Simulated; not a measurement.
# ZrO2 (Fm-3m): refractive index against wavelength

The refractive index of ZrO2 (Fm-3m) below the direct gap (3.84 eV on the mesh) is read from one computed spectrum, n = √(Re ε).

Cell: a, b, c = 3.585, 3.585, 3.585 Å (primitive vectors), 3 atoms.

Method: PBE, independent particles, k-mesh 12×12×12 with interpolation inside its cells, Gaussian parameter 0.1 eV.

Launch of the response step: `dft run input.yaml --threads 4 --pin off --max-ram 8192MiB --backend cpu --events-out ev --progress --plain --runs-dir out`. The run took 5 s, on 4 threads of AMD EPYC 9R14 (Zen 4), on a shared host.

```tsv
wavelength (nm)	photon energy E (eV)	n
1310	0.946	2.4465
1064	1.165	2.4558
850	1.459	2.4717
700	1.771	2.4938
633	1.959	2.5098
532	2.331	2.5494
450	2.755	?
```

In the single-oscillator model n² − 1 = E₀E_d/(E₀² − E²), so 1/(n² − 1) = E₀/E_d − E²/(E₀E_d) is linear in E².

Working, on the rows shown:

| x = E² (eV²) | y = 1/(n² − 1) |
| --- | --- |
| 0.895757 | 0.200587 |
| 1.35784 | 0.198769 |
| 2.12762 | 0.195721 |
| 3.13716 | 0.191606 |
| 3.83641 | 0.188711 |
| 5.43137 | 0.181837 |

Means: x̄ = 2.7977, ȳ = 0.19287. Σ(x − x̄)(y − ȳ) = -0.05889, Σ(x − x̄)² = 14.27. Slope = -0.05889 / 14.27 = -0.004127; intercept = ȳ − slope · x̄ = 0.20442. Turned back into n, the line misses the rows shown by at most 0.00099.

Problem. Fill in the last column of the withheld row.

Solution. At x = 7.5912 the line gives y = 0.17309, that is 2.6033. The run gave 2.6112, so the extrapolation is off by 0.0079, 5 % of the range in the table.

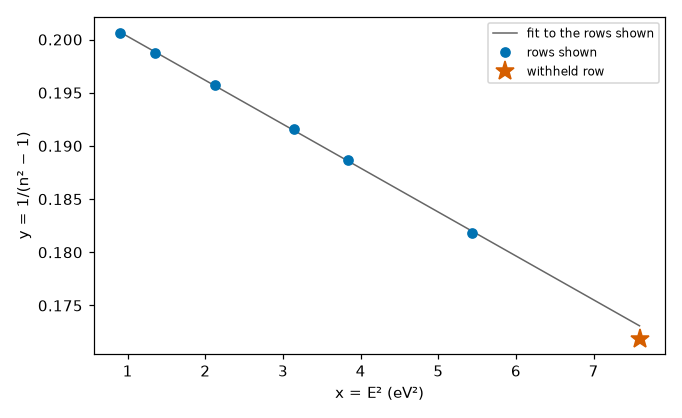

Refitted with all rows, the slope is -0.004274 and the intercept 0.20476. These give E₀ = √(intercept/−slope) = 6.92 eV and E_d = E₀/intercept = 33.8 eV; E₀ is 1.8 times the direct gap. The electronic limit at long wavelengths, without lattice vibrations, is n = √(1 + 1/intercept) = 2.426. The cell comes from an older database entry, whose edges can be off by a per cent or so. Excitons are left out and so are local fields; PBE gaps are as a rule too small. Spin-orbit coupling is left out.

[Logs are printed without paths, hosts, clocks, repeated set-up lines and the standing remarks that a program may print on its own settings, such as how far it seeks lower states.]
